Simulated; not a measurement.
# FeAs: which moments are parallel?

Westerveldite (FeAs), orthorhombic, space group Pnma (No. 62). Collinear spins, PBEsol. Red arrows stand for moments up, blue ones for moments down; the arrows' direction in space is only a way to draw them. Other atoms are drawn small. Thin lines mark a cell that repeats in the calculation.

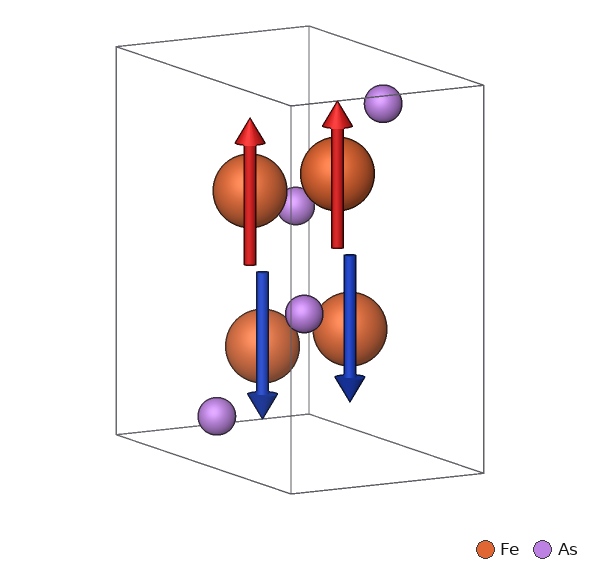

The Fe atoms carry 1.04 μB each, as the program attributes them to the atoms. Counted once each, as many moments point up as down, so the order is antiferromagnetic. Seen from any one Fe atom, both Fe at 2.81 Å are parallel; both Fe at 2.85 Å are antiparallel; both Fe at 3.37 Å are parallel. One run doesn't tell whether another order has a lower energy.

Run time: 3.5 min on 4 threads of Arm Neoverse V2, shared host (SCF, PBEsol, spin-polarised, FeAs, 8 atoms, k-mesh 8×14×8, cutoff 420 eV).
